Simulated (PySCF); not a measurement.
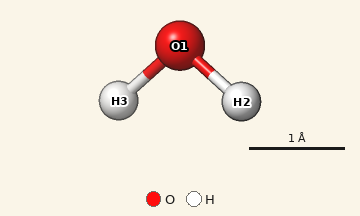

*The input geometry (ball-and-stick view, seen at a tilt; atoms are numbered from 1 in the order of the input).*

# Run report: H2O, single-point calculation

System: H2O, SMILES O.
Method: B3LYP/6-31G, RKS (PySCF 2.14.0).

The geometry comes from this level: PBE0-D4/def2-TZVP.

Input (run.py)
```python
# O
from pyscf import gto, dft

mol = gto.M(
    atom='O -0.302700 0.200200 -0.140600; H 0.466500 0.548400 0.315300; H -0.163800 -0.748600 -0.174700',
    basis='6-31g',
    verbose=4,
    max_memory=1860,
    charge=0,
)

calc0 = dft.RKS(mol, xc='b3lyp')
calc0.grids.level = 5
calc0.conv_tol = 1e-10
calc0.kernel()
if not calc0.converged:
    calc0 = calc0.newton().run(calc0.mo_coeff, calc0.mo_occ)

e_final = calc0.e_tot
print(f'total energy: {e_final:.8f} hartree')
```

Machine: 1 thread of Intel Xeon @ 2.90GHz (Ice Lake), 16 GiB of memory available, shared host.

Command:
```bash
OMP_NUM_THREADS=1 python run.py
```

The program's output
```
PySCF version 2.14.0

[INPUT] num. atoms = 3
[INPUT] num. electrons = 10
[INPUT] charge = 0
[INPUT] spin (= nelec alpha-beta = 2S) = 0
[INPUT] symmetry False subgroup None
[INPUT] Mole.unit = angstrom
[INPUT] Symbol           X                Y                Z      unit          X                Y                Z       unit  Magmom
[INPUT]  1 O     -0.302700000000   0.200200000000  -0.140600000000 AA   -0.572020097906   0.378323170138  -0.265695493114 Bohr   0.0
[INPUT]  2 H      0.466500000000   0.548400000000   0.315300000000 AA    0.881557237110   1.036325806711   0.595830647075 Bohr   0.0
[INPUT]  3 H     -0.163800000000  -0.748600000000  -0.174700000000 AA   -0.309537139204  -1.414648976849  -0.330135153962 Bohr   0.0

nuclear repulsion = 9.17130075880099
number of shells = 9
number of NR pGTOs = 30
number of NR cGTOs = 13
basis = 6-31g
ecp = {}

******** <class 'pyscf.dft.rks.RKS'> ********
method = RKS
initial guess = minao
damping factor = 0
level_shift factor = 0
DIIS = <class 'pyscf.scf.diis.CDIIS'>
diis_start_cycle = 1
diis_space = 8
diis_damp = 0
SCF conv_tol = 1e-10
SCF conv_tol_grad = None
SCF max_cycles = 50
direct_scf = True
direct_scf_tol = 1e-13
XC library pyscf.dft.libxc version 7.0.0
    S. Lehtola, C. Steigemann, M. J.T. Oliveira, and M. A.L. Marques.,  SoftwareX 7, 1–5 (2018)
XC functionals = b3lyp
    P. J. Stephens, F. J. Devlin, C. F. Chabalowski, and M. J. Frisch.,  J. Phys. Chem. 98, 11623 (1994)
radial grids:
    Treutler-Ahlrichs [JCP 102, 346 (1995); DOI:10.1063/1.469408] (M4) radial grids

becke partition: Becke, JCP 88, 2547 (1988); DOI:10.1063/1.454033
pruning grids: <function nwchem_prune>
grids dens level: 5
symmetrized grids: False
atomic radii adjust function: <function treutler_atomic_radii_adjust>
small_rho_cutoff = 0
Set gradient conv threshold to 1e-05
Initial guess from minao.
tot grids = 90064
init E= -76.3414018890452
  HOMO = -0.426577972732073  LUMO = 0.0214746338554646  gap/eV = 12.19213
cycle= 1 E= -76.2924943744185  delta_E= 0.0489  |g|= 0.693  |ddm|= 1.24
  HOMO = -0.120738346876726  LUMO = 0.0973683109458878  gap/eV = 5.93498
cycle= 2 E= -76.2018054758041  delta_E= 0.0907  |g|= 0.989  |ddm|= 1.19
  HOMO = -0.296107058044479  LUMO = 0.0529760956174024  gap/eV = 9.49904
cycle= 3 E= -76.3851974036208  delta_E= -0.183  |g|= 0.00801  |ddm|= 0.731
  HOMO = -0.291662725123755  LUMO = 0.0572067265845118  gap/eV = 9.49322
cycle= 4 E= -76.3852144403403  delta_E= -1.7e-05  |g|= 0.00089  |ddm|= 0.00987
  HOMO = -0.291968175643748  LUMO = 0.0570318859391352  gap/eV = 9.49678
cycle= 5 E= -76.3852146123659  delta_E= -1.72e-07  |g|= 6.6e-05  |ddm|= 0.000897
  HOMO = -0.291991838048946  LUMO = 0.0570320089660463  gap/eV = 9.49742
cycle= 6 E= -76.3852146136989  delta_E= -1.33e-09  |g|= 9.7e-06  |ddm|= 0.000107
  HOMO = -0.291989595826239  LUMO = 0.0570320217055607  gap/eV = 9.49736
cycle= 7 E= -76.3852146137186  delta_E= -1.97e-11  |g|= 5.98e-07  |ddm|= 7.54e-06
  HOMO = -0.291989302514102  LUMO = 0.0570321265633071  gap/eV = 9.49736
Extra cycle  E= -76.3852146137186  delta_E= 1.42e-14  |g|= 7.21e-07  |ddm|= 7.9e-07
converged SCF energy = -76.3852146137186
total energy: -76.38521461 hartree
```

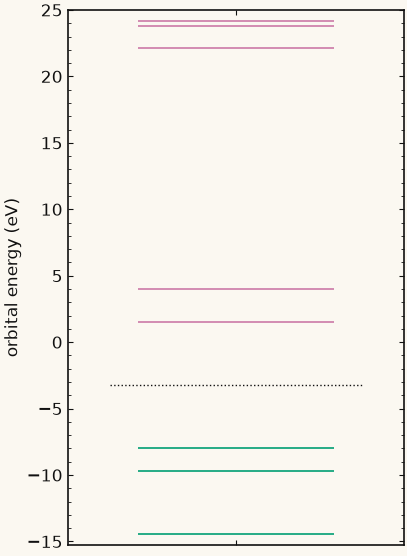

*Orbital energies near the frontier; the dotted line parts filled from empty levels, and levels within 0.02 eV of each other stand side by side.*

Highest filled −7.95 eV, lowest empty 1.55 eV, 9.50 eV apart.

Key numbers

- outcome: converged
- total energy: −76.385215 hartree
- basis functions: 13
- HOMO: −7.95 eV
- LUMO: 1.55 eV
- dipole moment: 2.45 D
- wall time: 1.2 s
- peak memory: 0.15 GiB
